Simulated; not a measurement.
# Infrared spectrum of Al₂O₃ from first principles

Corundum (Al₂O₃) in the trigonal space group R3̄c, with a = 4.779 Å and c = 13.036 Å. The modes were computed with PBE+D3(BJ) by linear response, at the computed lattice constants. Each line is drawn with a width of 6 cm⁻¹, chosen for the plot; the lines are those of transverse modes, and the longitudinal ones of polar modes lie higher.

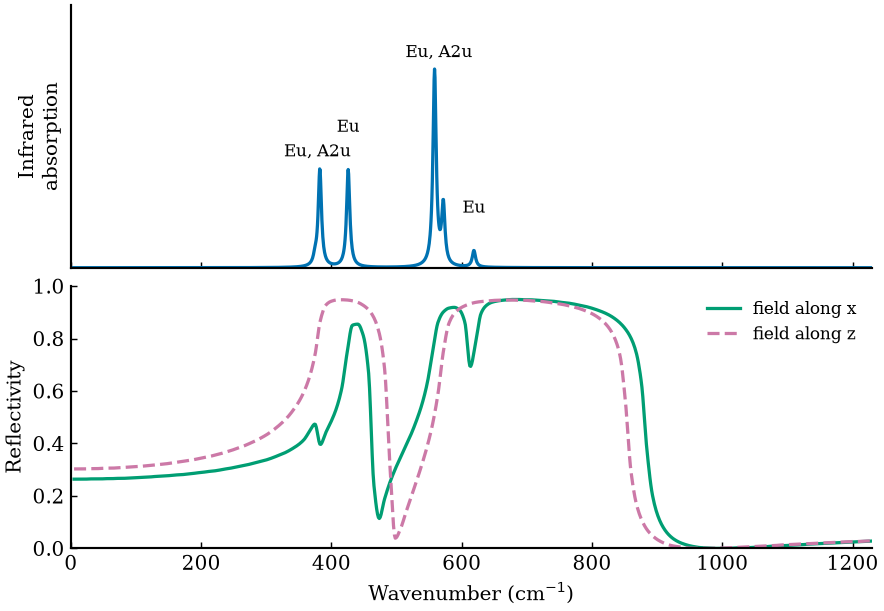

Of the 30 modes at the zone centre three are acoustic. The other 27 lie at 18 frequencies. The strongest infrared line is the Eu one at 558.4 cm⁻¹. With the field along x more than 80 % of the light is reflected from about 430 to 450 cm⁻¹, from about 560 to 610 cm⁻¹ and from about 625 to 860 cm⁻¹: reststrahlen bands. The reflectivity treats each mode as an oscillator whose damping is assumed to be 2 % of its frequency.

The run (DFPT phonons, PBE+D3(BJ), Al2O3, 10 atoms, k-mesh 6×6×6, cutoff 420 eV) took 2.4 min on 4 threads of Intel Xeon at 2.50GHz (Skylake/Cascade Lake), shared host.
